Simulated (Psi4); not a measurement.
# C4H5N ((Z)-2-Butenenitrile) at SVWN5/6-31G(d) (spherical functions)

What is the energy change on altering one bond length of C4H5N ((Z)-2-Butenenitrile) at SVWN5/6-31G* (spherical functions)? 

Program for the calculation: Psi4 1.11.

**What was measured.**

From NIST CCCBDB, for the gas: dipole moment 4.08 D.

How close the calculation comes is told below.

### Step 1. The system as given

C4H5N: 10 atoms, total charge 0, spin state singlet. As SMILES, `C/C=C\C#N`. Geometry: relaxed at PBE0-D4/def2-TZVP.

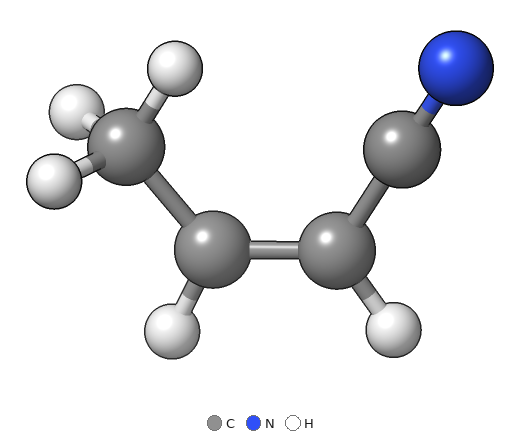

Viewed from a chosen angle; carbon grey, nitrogen blue, hydrogen white.

### Step 2. A single-point energy at SVWN5/6-31G(d) (spherical functions)

The input, c4h5n.inp:

```
memory 2200 mb

molecule geom {
  0 1
  C     -0.874350    -0.903410     0.329390
  C      0.499540    -0.370780     0.490720
  C      1.000340     0.703190    -0.123930
  C      0.245920     1.488860    -1.037750
  N     -0.355550     2.133460    -1.780250
  H     -1.464900    -0.309790    -0.368830
  H     -0.841030    -1.937140    -0.028320
  H     -1.388710    -0.925420     1.295110
  H      1.158350    -0.903380     1.171210
  H      2.020400     1.024390     0.052650
  symmetry c1
}

set {
  basis                6-31G*
  reference            rks
  puream               true
  e_convergence        1e-09
  d_convergence        1e-08
  scf_type             pk
  dft_radial_points    99
  dft_spherical_points 590
}

energy_value, wavefunction = energy('scf', dft_functional={"name": "SVWN5", "x_functionals": {"LDA_X": {}}, "c_functionals": {"LDA_C_VWN": {}}}, return_wfn=True)
oeprop(wavefunction, 'MULLIKEN_CHARGES', 'WIBERG_LOWDIN_INDICES', 'MAYER_INDICES', title='SCF')
print_variables()
```

On the command line:

```
psi4 -i c4h5n.inp -o c4h5n.out -n 1
```

c4h5n.out:

```text
[...]
  Running in c1 symmetry.
[...]
  Nuclear repulsion =  142.540530378907960
[...]
  Multiplicity = 1
[...]
  Nalpha       = 18
  Nbeta        = 18
[...]
    Number of basis functions: 80
[...]
   @RKS iter   1:  -207.79976115448093   -1.41691e-01   1.11803e-02 DIIS/ADIIS
[...]
   @RKS iter  13:  -208.23655915820228   -9.63496e-12   4.33167e-09 DIIS
[...]
    Orbital Energies [Eh]
    ---------------------
    Doubly Occupied:
       1A    -13.859751     2A     -9.818590     3A     -9.818012
       4A     -9.816508     5A     -9.785904     6A     -0.817831
       7A     -0.749657     8A     -0.658547     9A     -0.561513
      10A     -0.465435    11A     -0.436294    12A     -0.392205
      13A     -0.358667    14A     -0.342882    15A     -0.331688
      16A     -0.299301    17A     -0.295432    18A     -0.245894
[...]
  @RKS Final Energy:  -208.23655915820228
   => Energetics <=
    Nuclear Repulsion Energy =            142.5405303789079596
    One-Electron Energy =                -563.9752728933009394
    Two-Electron Energy =                 241.6725704364001786
    DFT Exchange-Correlation Energy =     -28.4743870802095209
    Empirical Dispersion Energy =           0.0000000000000000
    VV10 Nonlocal Energy =                  0.0000000000000000
    Total Energy =                       -208.2365591582022830
[...]
 Multipole Moments:
 ------------------------------------------------------------------------------------
     Multipole            Electronic (a.u.)      Nuclear  (a.u.)        Total (a.u.)
 ------------------------------------------------------------------------------------
 L = 1.  Multiply by 2.5417464519 to convert [e a0] to [Debye]
 Dipole X            :          1.3149647           -0.8290765            0.4858882
 Dipole Y            :          4.3838266           -5.5089214           -1.1250947
 Dipole Z            :         -2.8108254            3.8731559            1.0623305
 Magnitude           :                                                    1.6218729
[...]
  Mulliken Charges: (a.u.)
   Center  Symbol    Alpha    Beta     Spin     Total
       1     C     3.29853  3.29853  0.00000 -0.59705
       2     C     3.03623  3.03623  0.00000 -0.07245
       3     C     3.08754  3.08754  0.00000 -0.17507
       4     C     2.94565  2.94565  0.00000  0.10871
       5     N     3.63360  3.63360  0.00000 -0.26720
       6     H     0.39341  0.39341  0.00000  0.21318
       7     H     0.39656  0.39656  0.00000  0.20688
       8     H     0.39658  0.39658  0.00000  0.20685
       9     H     0.41317  0.41317  0.00000  0.17366
      10     H     0.39875  0.39875  0.00000  0.20250
[...]
```

It took 8.7 s on 1 thread of AMD EPYC 9R45 (Zen 5), shared host; peak memory 0.61 GiB.

### Step 3. The distorted shape: energy and gradient at SVWN5/6-31G(d) (spherical functions)

The input, job.inp:

```
memory 2200 mb

molecule geom {
  C
  C 1 r2
  C 2 r3 1 a3
  C 3 r4 2 a4 1 d4
  N 4 r5 2 a5 3 d5
  H 1 r6 2 a6 3 d6
  H 1 r7 6 a7 2 d7
  H 1 r8 6 a8 7 d8
  H 2 r9 3 a9 4 d9
  H 3 r10 2 a10 9 d10

  r2 = 1.482328
  r3 = 1.334918
  a3 = 125.92165
  r4 = 2.1327
  a4 = 122.78212
  d4 = 0.00116
  r5 = 1.152641
  a5 = 159.18027
  d5 = 179.99961
  r6 = 1.09025
  a6 = 112.09218
  d6 = -0.03237
  r7 = 1.094379
  a7 = 108.75179
  d7 = -122.20939
  r8 = 1.094379
  a8 = 108.75359
  d8 = -115.57662
  r9 = 1.086628
  a9 = 117.07926
  d9 = 179.9989
  r10 = 1.083915
  a10 = 121.09438
  d10 = -0.00034
  units angstrom
  symmetry c1
  no_reorient
  no_com
}

set globals {
  basis                6-31G*
  puream               true
  e_convergence        1e-09
  d_convergence        1e-08
  scf_type             pk
  dft_radial_points    99
  dft_spherical_points 590
}

e_tot, wfn = gradient('scf', dft_functional={"name": "SVWN5", "x_functionals": {"LDA_X": {}}, "c_functionals": {"LDA_C_VWN": {}}}, return_wfn=True)
oeprop(wfn, 'QUADRUPOLE', 'DIPOLE', 'LOWDIN_CHARGES')
```

On the command line:

```
psi4 -n 1 job.inp job.out
```

job.out:

```text
[...]
  Running in c1 symmetry.
[...]
  Nuclear repulsion =  130.496294969185243
[...]
  Multiplicity = 1
[...]
  Nalpha       = 18
  Nbeta        = 18
[...]
    Number of basis functions: 80
[...]
   @RKS iter   1:  -207.63416202263903   -4.02324e-01   1.20855e-02 ADIIS/DIIS
[...]
   @RKS iter  14:  -208.12043093187890   -4.26326e-12   3.07539e-09 DIIS
[...]
    Orbital Energies [Eh]
    ---------------------
    Doubly Occupied:
       1A    -13.856820     2A     -9.867114     3A     -9.828075
       4A     -9.827437     5A     -9.791282     6A     -0.805042
       7A     -0.745800     8A     -0.644953     9A     -0.516308
      10A     -0.458632    11A     -0.399313    12A     -0.393933
      13A     -0.358524    14A     -0.352707    15A     -0.297358
      16A     -0.294622    17A     -0.289006    18A     -0.263233
[...]
  @RKS Final Energy:  -208.12043093187890
   => Energetics <=
    Nuclear Repulsion Energy =            130.4962949691852430
    One-Electron Energy =                -539.9175504773278362
    Two-Electron Energy =                 229.5775306603064223
    DFT Exchange-Correlation Energy =     -28.2767060840426865
    Empirical Dispersion Energy =           0.0000000000000000
    VV10 Nonlocal Energy =                  0.0000000000000000
    Total Energy =                       -208.1204309318789001
[...]
  -Total Gradient:
     Atom            X                  Y                   Z
    ------   -----------------  -----------------  -----------------
       1       -0.000001589257    -0.004748799870    -0.007866664636
       2       -0.000002273809     0.040947656601     0.017408913823
       3       -0.000002098343     0.035351057730     0.031504448472
       4        0.000001262612    -0.128000899637    -0.047209769885
       5       -0.000000626100     0.042928518025     0.016336315932
       6       -0.000002894495     0.009320395389     0.000976741161
       7        0.006509559956    -0.003885778751     0.003534794288
       8       -0.006503287836    -0.003890174951     0.003533353886
       9        0.000001426658    -0.007451701449    -0.009169761850
      10        0.000000520999     0.019432960986    -0.009048872845
[...]
 Multipole Moments:
 ------------------------------------------------------------------------------------
     Multipole            Electronic (a.u.)      Nuclear  (a.u.)        Total (a.u.)
 ------------------------------------------------------------------------------------
 L = 1.  Multiply by 2.5417464519 to convert [e a0] to [Debye]
 Dipole X            :          0.0001234           -0.0002171           -0.0000938
 Dipole Y            :         -5.5318987            7.5791542            2.0472555
 Dipole Z            :          2.1509688           -1.8564877            0.2944811
 Magnitude           :                                                    2.0683265
 L = 2.  Multiply by 1.3450342976 to convert [e a0^2] to [Debye ang]
 Quadrupole XX       :        -28.5165208            5.4905097          -23.0260110
 Quadrupole XY       :          0.0055119           -0.0056686           -0.0001567
[...]
```

Wall time 11 s (1 thread of AMD EPYC 9R45 (Zen 5), shared host); peak memory 0.59 GiB.

### Step 4. What came out

At SVWN5/6-31G* (spherical functions):

```
                                                         quantity          value
                                        first shape: total energy  -208.23656 Eh
                                       first shape: dipole moment         4.12 D
                                         first shape: HOMO energy       -6.69 eV
                                         first shape: LUMO energy       -2.11 eV
                                       first shape: HOMO–LUMO gap        4.58 eV
                                    distorted shape: total energy  -208.12043 Eh
                                   distorted shape: dipole moment         5.26 D
                                     distorted shape: HOMO energy       -7.16 eV
                                     distorted shape: LUMO energy       -3.17 eV
                                   distorted shape: HOMO–LUMO gap        4.00 eV
                        distorted shape: largest force on an atom     7.015 eV/Å
energy change with the C3–C4 bond stretched from 1.422 to 2.133 Å       3.160 eV
```

**Reading.** With the C3–C4 bond stretched from 1.422 to 2.133 Å the energy rises by 3.16 eV (305 kJ/mol). The first shape isn't relaxed at this level, so the change isn't measured from a minimum. A restricted reference can't describe the breaking bond well at this length. Mulliken charges (first shape) run from -0.60 on C1 to +0.21 on H6. Experiment gives 4.08 D for the dipole moment (NIST CCCBDB), so the computed value is 0.04 D (1.0 %) too high.
